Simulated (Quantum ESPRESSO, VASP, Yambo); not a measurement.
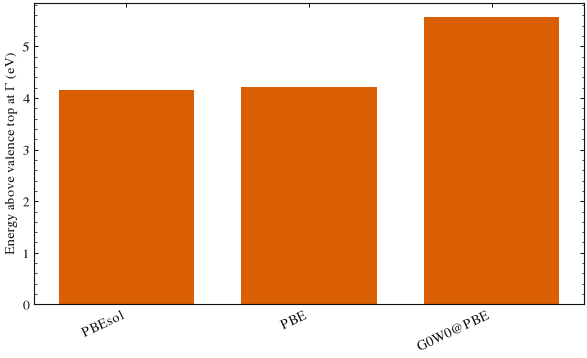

Lowest conduction level at Γ, counted from the valence-band top at Γ, by several methods on one cell of wurtzite AlN, space group P6_3mc (No. 186), 4 atoms in the cell; a = 3.113 Å, c = 4.981 Å (hexagonal axes). All runs are without spin-orbit coupling and carry no moments.

How do the methods rank at Γ?

From low to high: PBEsol 4.15, PBE 4.22, G0W0@PBE 5.56 eV. Too close to rank are PBEsol against PBE (different programs, potentials and cutoffs).

```csv
method,program,Γ (eV)
PBEsol,VASP,4.15
PBE,Quantum ESPRESSO,4.22
G0W0@PBE,Yambo,5.56
```

Settings. PBEsol: VASP PAW PBE potentials, release 64 (Al, N), 9×9×6 k mesh, 520 eV cutoff, Gaussian smearing of 0.02 eV (VASP). PBE: PseudoDojo 0.4.1 SR PBE standard, 9×9×6 k mesh, 1143 eV cutoff, fixed occupations (Quantum ESPRESSO 7.5). G0W0@PBE: PBE, PseudoDojo 0.4.1 SR PBE standard, 9×9×6 k mesh, 1143 eV cutoff, fixed occupations (Yambo 5.3.0), G0W0 with frequency dependence of W plasmon pole, bands in the response 48, bands in the self-energy 48, cutoff of the response matrix 8 Ry and cutoff of exchange and Vxc 84 Ry.

These are three of the 4 methods that were run on this cell. The runs come from different programs, which adds differences of its own. LDA, GGA and most meta-GGA functionals understate gaps. PBEsol: the PAW data sets were made with another functional. G0W0@PBE: the screening block or the number of bands is too small for a converged GW gap. The GW values are at finite bands, cutoffs and mesh, short of the basis limit.

Wall time with 4 atoms in the input: PBE single point in Quantum ESPRESSO, 3.7 min on one thread of AMD EPYC 7571. Time covers all that its run computed. The hosts were shared, so the times are rough.
